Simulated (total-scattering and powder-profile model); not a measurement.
# Ripples and resolution in the pair distribution function of TiCl₃

TiCl₃ (space group P312, No. 149), with a = 6.106 Å and c = 19.057 Å (computed by DFT). G(r) was computed from the structure for X-rays, with the data cut at Q = 8 and 16 Å⁻¹.

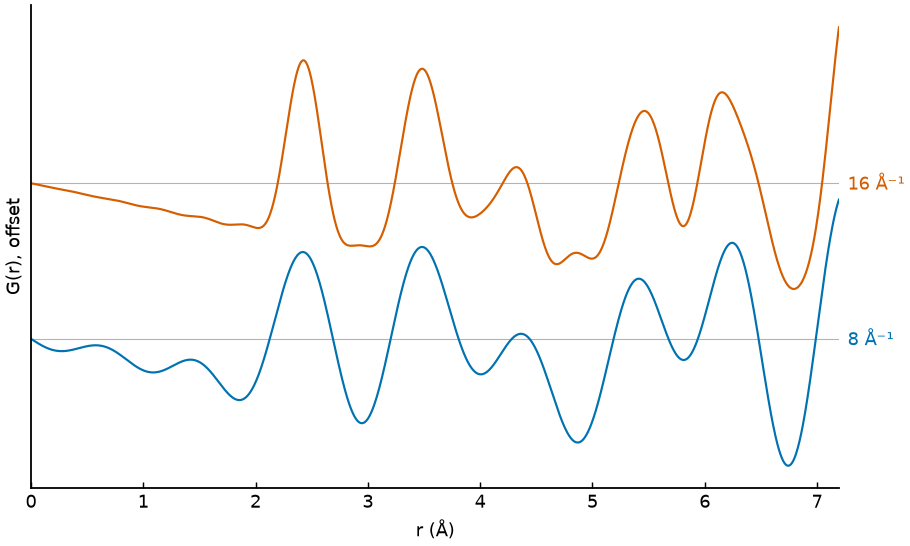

Two distances can be told apart only if they differ by about π/Q_max, which is 0.39 Å at 8 Å⁻¹ and 0.20 Å at 16 Å⁻¹. Thermal motion sets another limit: the pairs at the first distance alone give a peak about 0.33 Å wide, however far the data go. The cut also leaves ripples around every peak, with a period of about 2π/Q_max, 0.79 Å in the lowest curve. They are no distances, though they look like small peaks. The structure is taken as given: this run doesn't tell whether it is the form that the compound takes at room conditions.
